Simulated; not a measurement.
Geometry relaxation, with input and output: Cu4CO5 (part 1 of 3)

System: Cu4CO5 (slab, 10 atoms in the cell).
Method: DFT PBE, scalar-relativistic, plane waves, PAW, no spin polarisation.

The structure derives from a Materials Project entry. The input holds or restrains some coordinates. Forces given for the steps count only the free coordinates. It belongs to a series of runs on one base structure; here: CO put at a hollow Cu-Cu site.

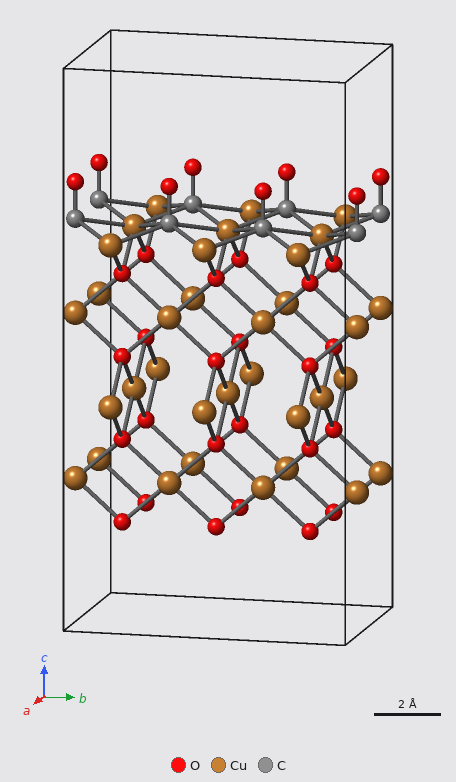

Fig. 1: The starting structure (ball-and-stick view of the 2 × 3 repeat of the cell, with the vacuum cut short, seen slightly off an axis). An atom can appear more than once, as a periodic image.

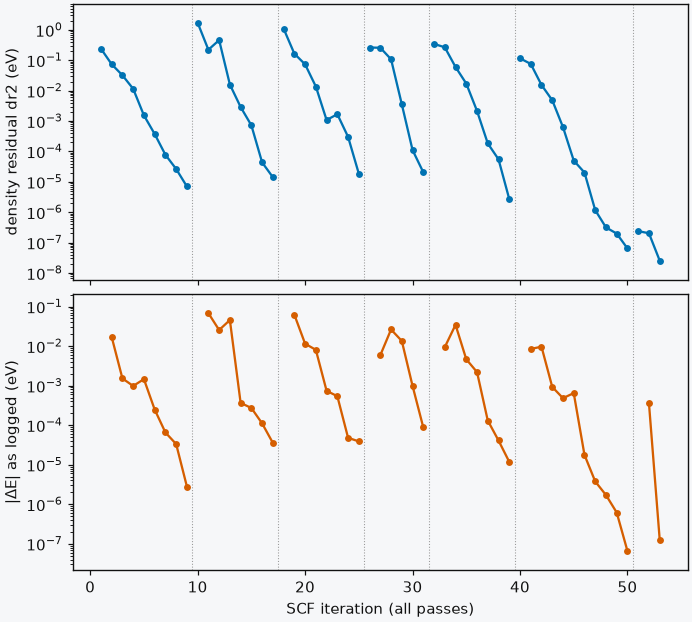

Fig. 2: Convergence of the self-consistent field: density residual dr2 and size of the energy change against the SCF iteration. The dotted lines part the SCF passes of the relaxation: geometry steps, rejected trials and re-solves on a re-selected basis. The 7 passes take 3 to 11 iterations each, 53 in all.

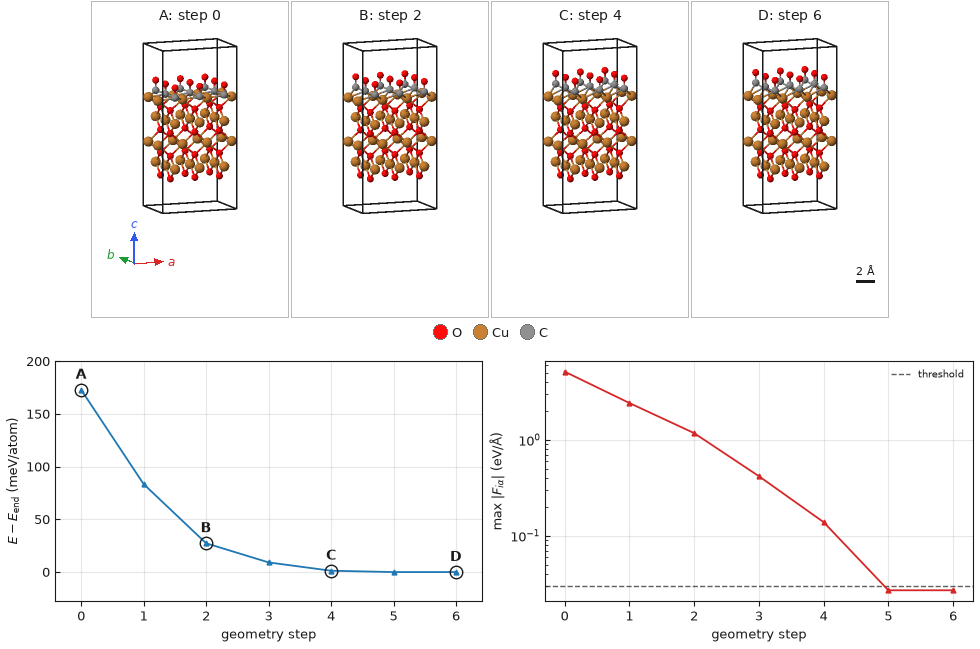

Fig. 3: Frames of the restrained relaxation (ball-and-stick view of the 3 × 2 repeat of the cell, with the vacuum cut short, seen slightly off an axis) above the curves, on which the letters mark them (the first geometry is step 0 here and step 1 in the log).

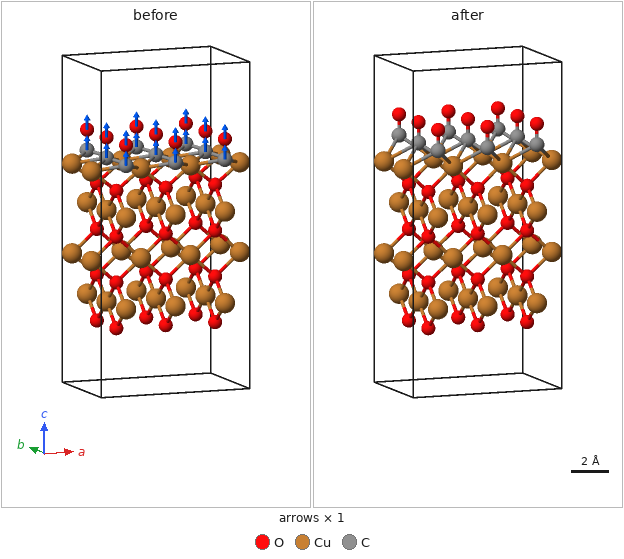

Fig. 4: Before (left) and after (right) the restrained relaxation, at one scale (ball-and-stick view of the 3 × 2 repeat of the cell, with the vacuum cut short, seen slightly off an axis). The blue arrows give the displacements, at true length. After 6 geometry steps the energy has fallen by 173 meV per atom. The largest force component goes from 5.2 to 0.027 eV/Å. The atom that moves furthest is O10 (0.86 Å). By element the largest moves are O 0.86 Å, C 0.84 Å, Cu 0.13 Å. The cell stays as it was. Among the contacts that change: Cu8–C9 2.132 → 2.390 Å, O7–Cu8 1.886 → 2.008 Å, Cu6–O7 1.963 → 1.928 Å, C9–O10 1.150 → 1.165 Å. Among the angles that change: C9–Cu8–C9 155.1° → 121.2°, Cu8–C9–Cu8 155.1° → 121.2°, O7–Cu8–C9 66.1° → 83.2°. (Atoms are counted from 1 in the order of the input.)

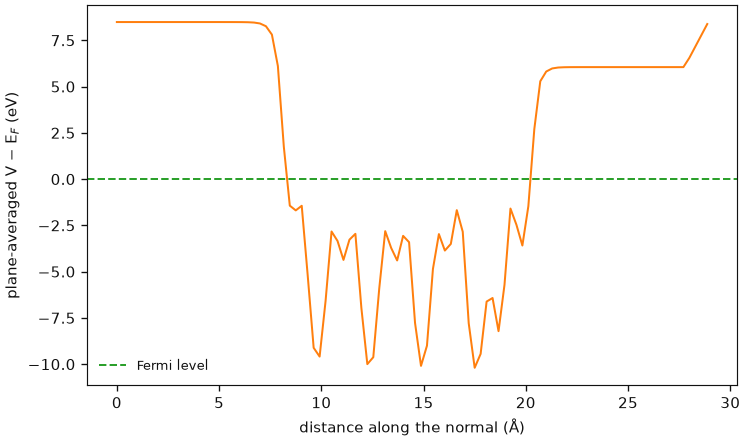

Fig. 5: Plane average of the electrostatic potential energy of an electron across the cell, from the Fermi level. The vacuum level lies 6.06 eV above the Fermi level on the upper side and 8.49 eV on the lower.

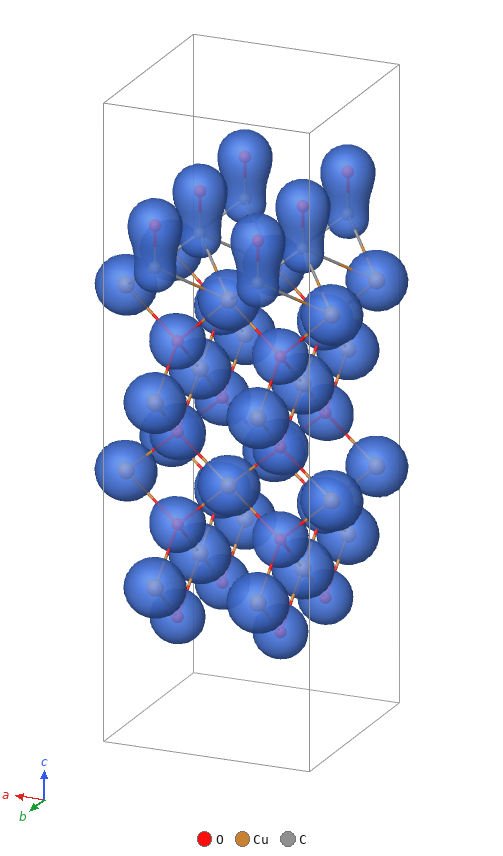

Fig. 6: Isosurface of the valence pseudo-density at 1 e/Å³ (blue), seen at an oblique angle. Sticks mark near contacts. At this value the density breaks into separate islands; it holds about 80 % of the electrons treated as valence (semicore included). It is pinched off along the Cu–O (1.93 Å), Cu–C (2.39 Å) and Cu–O (2.01 Å) contacts. On the grid the lowest density along these lines, outside the cores, is 3.5 e/Å³ (C–O, 1.17 Å), 0.69 e/Å³ (Cu–O, 1.93 Å), 0.29 e/Å³ (Cu–C, 2.39 Å) and 0.56 e/Å³ (Cu–O, 2.01 Å). The fields are those of the smooth PAW valence density.

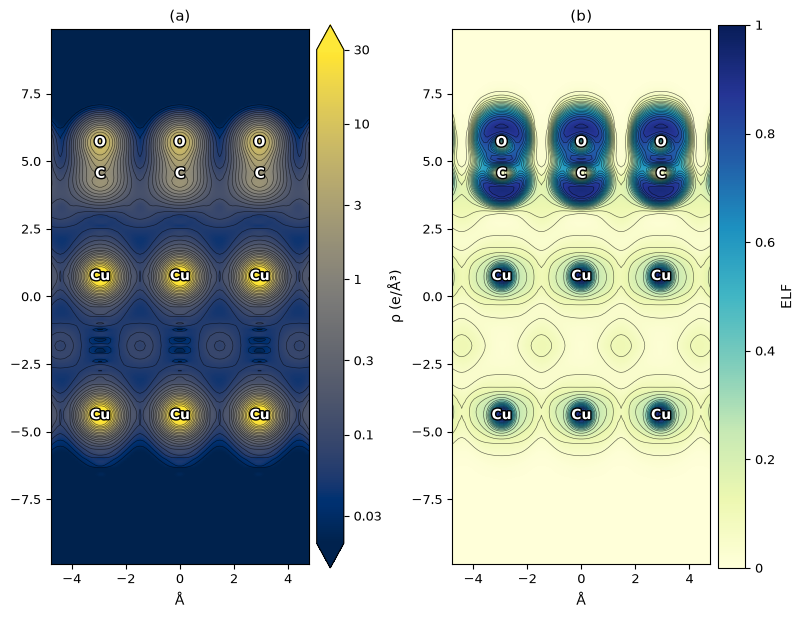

Fig. 7: (a) valence electron density; (b) ELF on the (010) plane of the calculation cell, a cut from vacuum to vacuum. C–O (1.17 Å): ρ is about 3.8 e/Å³ halfway; the ELF peaks at about 0.85 between the atoms (inside overlapping PAW spheres, so only a guide) (a multiple bond by its length, whose ELF region spreads away from the axis). The density dies away to nearly zero in the vacuum. The strong features right at Cu lie inside the PAW spheres (semicore, d or f shells) and say nothing about bonding.

These pictures come from the run below.

Input file
```yaml
crystal:
  lattice:
    - [2.948703264, 0.0, 0.0]
    - [-0.0081921837, 2.9486918841, 0.0]
    - [0.0, 0.0, 29.1647087045]
  atoms:
    - { symbol: O, position: [0.5, 0.5, 0.2914481364] }
    - { symbol: Cu, position: [0.5, 0.0, 0.3356047759] }
    - { symbol: O, position: [0.5, 0.5, 0.3797614155] }
    - { symbol: Cu, position: [0.0, 0.5, 0.423918055] }
    - { symbol: O, position: [0.5, 0.5, 0.467979664] }
    - { symbol: Cu, position: [0.5, 0.0, 0.5121631937] }
    - { symbol: O, position: [0.5, 0.5, 0.5565771748] }
    - { symbol: Cu, position: [0.0, 0.5, 0.5968828228] }
    - { symbol: C, position: [0.5, 1.0, 0.6126553102] }
    - { symbol: O, position: [0.5, 1.0, 0.6520865287] }
basis:
  ecutwfc: 420
kpoints:
  mp_grid: { grid: [10, 10, 1] }
hamiltonian:
  xc: pbe
scf:
  occupations: { method: gaussian, width: 0.1 }
output:
  forces: true
  eigenvalues: true
  write_density: true
  write_potential: true
  elf: true
  volumetric_format: npy
relax:
  adjacent_minimum: "off"
  f_tol: 0.03
  max_steps: 70
  constraints: [{ sites: [0, 1, 2, 3] }]
efield:
  axis: 3
  dipole_correction: true
  ramp_width: 0.04
```

Run as:
```bash
dft run input.yaml --threads 2 --pin off --max-ram 5120MiB --backend cpu --events-out ev --progress --plain --runs-dir out
```

Output
```
Engine: dft, aarch64-unknown-linux-gnu
Pseudopotentials: kind: paw
Pseudopotential: O, paw, valence charge 6, recommended cutoff 420 eV (normal), O.paw
Pseudopotential: Cu, paw, valence charge 19, recommended cutoff 420 eV (normal), Cu.paw
Pseudopotential: C, paw, valence charge 4, recommended cutoff 420 eV (normal), C.paw
Functional definition: PBE
  parameter kappa = 0.804
  parameter beta = 0.06672455060314922
  exchange = pbe_x(kappa = kappa, mu = beta*pi^2/3)
  correlation = pbe_c(beta = beta)
Crystal: 10 atoms, lattice volume = 253.582 Å³
Basis set: ecut = 420 eV, 4837 PW (Γ), exchange–correlation on 40×40×400 points (8 copies of the dense FFT grid, shifted against one another)
Bands: 66, of which v1, the nominal top of the filled ones, is band 55 counted from 1 (54 counted from 0)
Symmetry: 2 space group operations
Space group: P2 (ITA 3), of the structure as read, at distance tolerance 6.3e-5 Å
k-points: 52 of 100
Non-local potential: O, projectors of the file, l = 0: 2, l = 1: 2, l = 2: 1
Non-local potential: Cu, projectors of the file, l = 0: 3, l = 1: 2, l = 2: 3, l = 3: 1
Non-local potential: C, projectors of the file, l = 0: 2, l = 1: 2, l = 2: 1
PAW form: soft (Blöchl's): semilocal exchange-correlation on the pseudo side does not see the compensation charge
PAW one-centre angular grid: O, 110 points (default); XC on 64 Gauss nodes
PAW one-centre angular grid: Cu, 590 points (default); XC on 64 Gauss nodes
PAW one-centre angular grid: C, 110 points (default); XC on 64 Gauss nodes
Initial density: superposition of atomic densities (neutral atoms: chi_scale 0, normalization atom), corrected by the library's trained network
Initial wavefunctions: pseudopotential atomic-orbital guess
Functional: x = pbe(κ = 0.804, μ = 0.2195149727645171), c = pbe(β = 0.06672455060314922)
SCF iter   1: F=—  HF=-29577.736384 eV  |F-HF|=—  |Δ(HF+E_count)|=         —  Δρ=9.34e-3  dr2=2.41e-1  ethr=1.77e-3  p=0.153 e·Å  D=1.09e-1 V/Å  ΔV_dip=-3.18 eV  dr2_dipole=1.33e-2  V_vac-E_F(+/−)=5.36/8.54 eV  ⟨swp⟩=8.0  Hψ=15186  notcnv=0  defer=88
efield: sawtooth ramp at fractional position 0.9518 (placed from the atoms, in the widest stretch of the axis that holds none; the zero of the levels goes with the place), width 0.0400; the density the first Hamiltonian is built on has a dipole p = 0.153 e·Å; the dipole correction subtracts the counter field D = 1.09e-1 V/Å, which shifts the + side's vacuum level by -3.18 eV against the − side's; the planar-averaged density in the ramp window peaks in size at 6.1e-6 e/Å³
preconditioner: auto → LDOS  [metal: Δε(μ)=0.005 eV  Ē_g=10.335 eV  σ=0.100 eV  W_gap=0.03  n_scr=58 (ndim 8)  ℏωp=20.6 eV  f_vac=0.578  D(μ)=5.80/eV (n_scr^D=18)  β→1.0]
SCF iter   2: F=—  HF=-29577.719404 eV  |F-HF|=—  |Δ(HF+E_count)|=   1.70e-2  Δρ=4.40e-3  dr2=7.39e-2  ethr=2.19e-4  p=0.158 e·Å  D=1.13e-1 V/Å  ΔV_dip=-3.28 eV  dr2_dipole=9.48e-3  V_vac-E_F(+/−)=5.23/8.51 eV  ⟨swp⟩=2.2  Hψ=6155  notcnv=0  defer=165
SCF iter   3: F=—  HF=-29577.720925 eV  |F-HF|=—  |Δ(HF+E_count)|=   1.52e-3  Δρ=3.70e-3  dr2=3.21e-2  ethr=6.72e-5  p=0.164 e·Å  D=1.17e-1 V/Å  ΔV_dip=-3.41 eV  dr2_dipole=6.19e-4  V_vac-E_F(+/−)=5.10/8.51 eV  ⟨swp⟩=2.0  Hψ=5257  notcnv=0  defer=165
SCF iter   4: F=—  HF=-29577.719944 eV  |F-HF|=—  |Δ(HF+E_count)|=   9.81e-4  Δρ=2.41e-3  dr2=1.15e-2  ethr=2.92e-5  p=0.161 e·Å  D=1.15e-1 V/Å  ΔV_dip=-3.34 eV  dr2_dipole=9.81e-5  V_vac-E_F(+/−)=5.15/8.50 eV  ⟨swp⟩=2.0  Hψ=4815  notcnv=0  defer=165
SCF iter   5: F=—  HF=-29577.718485 eV  |F-HF|=—  |Δ(HF+E_count)|=   1.46e-3  Δρ=8.36e-4  dr2=1.54e-3  ethr=1.04e-5  p=0.161 e·Å  D=1.15e-1 V/Å  ΔV_dip=-3.35 eV  dr2_dipole=3.49e-7  V_vac-E_F(+/−)=5.15/8.50 eV  ⟨swp⟩=2.0  Hψ=4789  notcnv=0  defer=164
SCF iter   6: F=—  HF=-29577.718734 eV  |F-HF|=—  |Δ(HF+E_count)|=   2.49e-4  Δρ=3.62e-4  dr2=3.75e-4  ethr=1.40e-6  p=0.160 e·Å  D=1.14e-1 V/Å  ΔV_dip=-3.34 eV  dr2_dipole=2.98e-5  V_vac-E_F(+/−)=5.16/8.50 eV  ⟨swp⟩=2.0  Hψ=5217  notcnv=0  defer=159
SCF iter   7: F=—  HF=-29577.718799 eV  |F-HF|=—  |Δ(HF+E_count)|=   6.53e-5  Δρ=1.91e-4  dr2=7.77e-5  ethr=3.41e-7  p=0.160 e·Å  D=1.14e-1 V/Å  ΔV_dip=-3.33 eV  dr2_dipole=1.13e-6  V_vac-E_F(+/−)=5.16/8.50 eV  ⟨swp⟩=2.0  Hψ=4595  notcnv=0  defer=159
SCF iter   8: F=—  HF=-29577.718833 eV  |F-HF|=—  |Δ(HF+E_count)|=   3.33e-5  Δρ=8.85e-5  dr2=2.65e-5  ethr=2.05e-8  p=0.160 e·Å  D=1.14e-1 V/Å  ΔV_dip=-3.33 eV  dr2_dipole=4.14e-6  V_vac-E_F(+/−)=5.16/8.50 eV  ⟨swp⟩=23.9  Hψ=38846  notcnv=0
SCF iter   9: F=-29577.718830 eV  HF=-29577.718836 eV  |F-HF|=5.91e-6  |Δ(HF+E_count)|=   2.81e-6  Δρ=4.65e-5  dr2=7.04e-6  ethr=2.05e-8  p=0.160 e·Å  D=1.14e-1 V/Å  ΔV_dip=-3.33 eV  dr2_dipole=9.76e-7  V_vac-E_F(+/−)=5.16/8.50 eV  ⟨swp⟩=14.9  Hψ=32037  notcnv=0
SCF 1 converged in 9 iterations: F = -29577.718830 eV  dr2 = 7.04e-6
  Residual-converged pass: ⟨swp⟩=1.0  Hψ=3642  notcnv=0  max |occ|·‖R‖ = 7.1e-9 eV (tolerance 1.0e-8 eV)  dr2=7.04e-6  dr2_onsite=1.00e-6  max |Δocc| = 6.2e-11
  greatest PAW one-centre occupation: 1.000 electrons in one spin orbital (limit 2), on the Cu atom at site 7 (counted from 0), in its partial waves of l = 0
relax step   1: F+E_penalty+E_count = -29577.71882967 eV  Δ(F+E_penalty+E_count) = +0.000e0 eV  max|allowed force component| = 5.151e0 eV/Å  Δτ_max = 0.0000 Å  (9 SCF iters, dr2 threshold 2.25e-5 eV, accepted)
Initial density: handed on by an earlier stage of this run
Initial wavefunctions: those handed on with the density
iter 1 solved again at ethr=1.56e-3 eV; its pass at ethr=3.10e-3 eV (dr2=1.72e0 eV) is discarded
```

Cost: the PBE relaxation behind this (10 atoms in its input) took 8 min on 2 threads of Arm Neoverse V1, with a peak memory of 0.9 GiB. The host was shared, and the program was a development build.
